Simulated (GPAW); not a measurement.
# CsCl with and without local fields

CsCl, cubic, space group Pm3̄m (No. 221); a = 3.979 Å. The run used LDA in GPAW, in the random-phase approximation with local fields, on a mesh of 12 × 12 × 12 k-points, with Lorentzian lines of 0.20 eV full width, widened afterwards by a Gaussian of 0.32 eV to dampen the ripples of the k-mesh.

The dashed curve comes from the same bands and matrix elements, but takes the inner field as uniform.

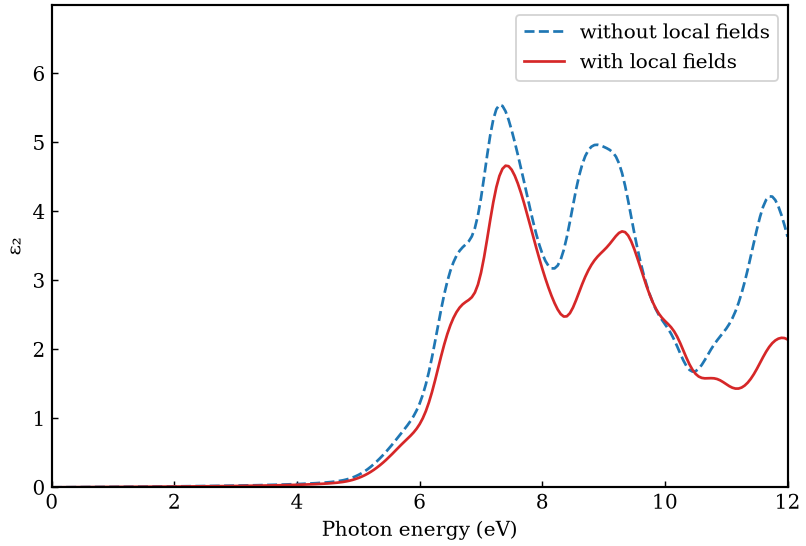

Local fields take the electrons' dielectric constant ε∞ from 3.49 to 2.98, a change of −14.4 %. Over the range shown they shrink the area under ε₂ by 24 %. The tallest peak of ε₂ stays near 7.4 eV while its height goes from 5.54 to 4.66.

Small bumps, above all near the onset, can be left over from the k-mesh. The attraction between electron and hole is left out; with a gap this wide it binds excitons that shape the first part of a measured spectrum. The gap of LDA is as a rule too small: direct transitions that show just above it here may need more energy in the real crystal.

Values given without a source come from calculations.

Wall times in the study that this comes from, which may hold more runs than are used here (GPAW, LDA, CsCl, 2 atoms, cutoff 450 eV), all on 1 thread of Arm Neoverse V2, shared host:

| run | k-mesh | local-field cutoff | wall time |
| --- | --- | --- | --- |
| SCF | 6×6×6 | – | 3.1 s |
| states at fixed density | 12×12×12 | – | 77 s |
| dielectric function | 12×12×12 | 60 eV | 9.8 s |

Each time is that of one step. Some steps read the files of earlier runs, which need not all be listed here.
